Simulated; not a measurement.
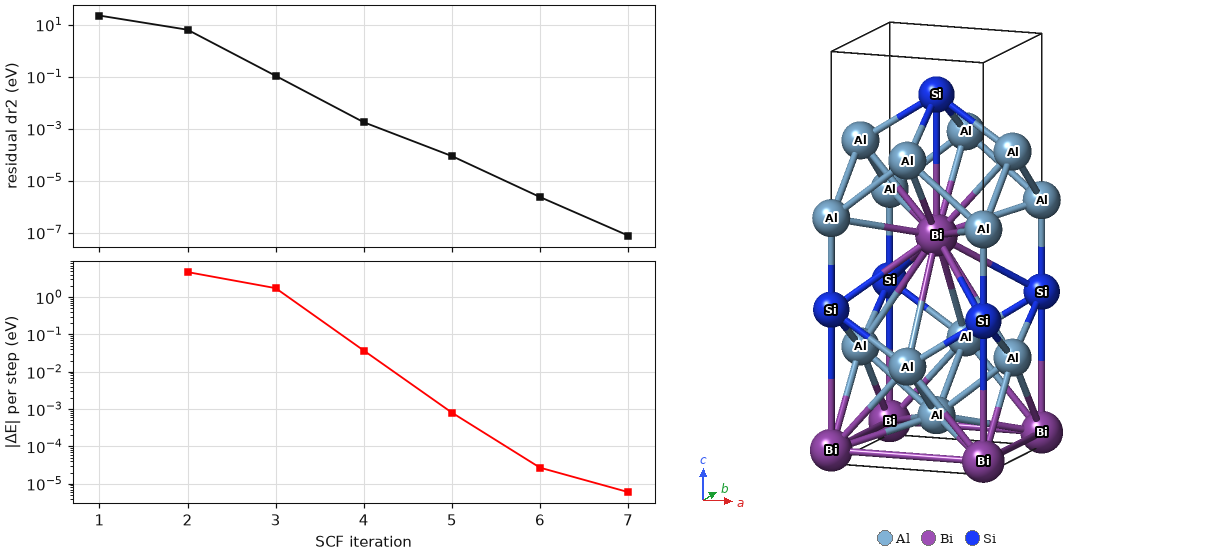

Beside the plot: the structure in its conventional cell.

The plot shows the SCF iterations of a calculation: density residual dr2, step-to-step change of the Harris–Foulkes energy. The starting density is a sum of atomic densities corrected by a trained network.

Al$_{3}$SiBi (5 atoms in the cell), run with an electronic-structure code.

```
crystal:
  lattice:
    - [-1.51507477, 1.51507477, 3.90588165]
    - [1.51507477, -1.51507477, 3.90588165]
    - [1.51507477, 1.51507477, -3.90588165]
  atoms:
    - { symbol: Al, position: [0.7489426384, 0.2489426384, 0.5] }
    - { symbol: Al, position: [0.2489426384, 0.7489426384, 0.5] }
    - { symbol: Al, position: [0.5956933422, 0.5956933422, 0.0] }
    - { symbol: Bi, position: [1.032604051, 1.032604051, 0.0] }
    - { symbol: Si, position: [0.3738183299, 0.3738183299, 0.0] }
basis:
  ecutwfc: 420
kpoints:
  mp_grid: { grid: [10, 10, 10] }
hamiltonian:
  xc: pbe
scf:
  occupations: { method: gaussian, width: 0.05 }
  max_iter: 75
output:
  forces: true
  eigenvalues: true
  stress: true
```

Launched with:
```bash
dft run input.yaml --threads 8 --pin off --max-ram 14336MiB --backend cpu --events-out ev --progress --plain --runs-dir out
```

Did the calculation converge?

Answer. It converged, after 7 iterations. The residual falls at every step.

What is the residual at the start and at the end?

Answer. It starts near 20 and ends near 8 × 10⁻⁸ eV.

Is anything amiss with this input?

Answer. The input holds a fault (a lattice far too small). The SCF closed all the same, which doesn't make the results meaningful for the real system.

Time and hardware: the run behind this (5 atoms in its input) took 2.2 s of wall time on 8 threads of Arm Neoverse V2, with a peak memory of 0.42 GiB. The host was shared, and the program was a development build.
